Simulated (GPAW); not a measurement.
# Momentum dependence of losses in InAs

InAs (space group F4̄3m, No. 216), a = 6.036 Å. GPAW computed the loss function with PBE in the random-phase approximation, with local fields, on 10 × 10 × 10 k-points and with Lorentzian lines of 0.30 eV full width. Each curve belongs to one momentum that the fast electron hands over, and is widened by a Gaussian of 0.8 eV, much as a spectrometer would do.

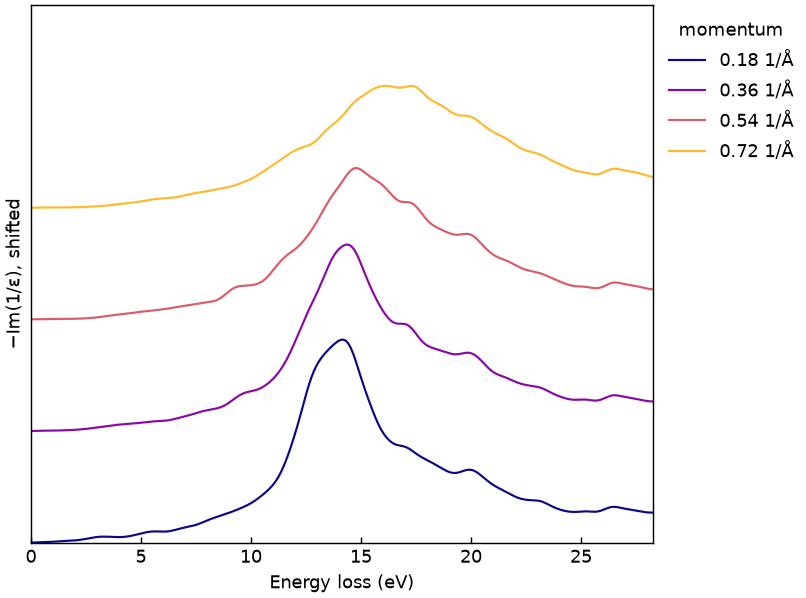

| momentum (1/Å) | highest point (eV) | its height |
| --- | --- | --- |
| 0.18 | 14.2 | 2.34 |
| 0.36 | 14.4 | 2.15 |
| 0.54 | 14.8 | 1.74 |
| 0.72 | 16.1 | 1.41 |

The highest point moves up with momentum, from 14.2 to 16.1 eV. Such a step can come from weight that passes from one maximum to another, rather than from one excitation that shifts. The momentum points along a body diagonal of the cube.

Small ripples in the curves can come from the mesh.

Measured cost of this study's runs, whether or not they are used above (GPAW, PBE, InAs, 2 atoms, cutoff 500 eV), all on 1 thread of Arm Neoverse V2, shared host:

| run | k-mesh | local-field cutoff | wall time |
| --- | --- | --- | --- |
| SCF | 7×7×7 | – | 7.4 s |
| states at fixed density | 10×10×10 | – | 71 s |
| loss spectrum | 10×10×10 | 50 eV | 64 s |

Each time is that of one step. Some steps read the files of earlier runs, which need not all be listed here.
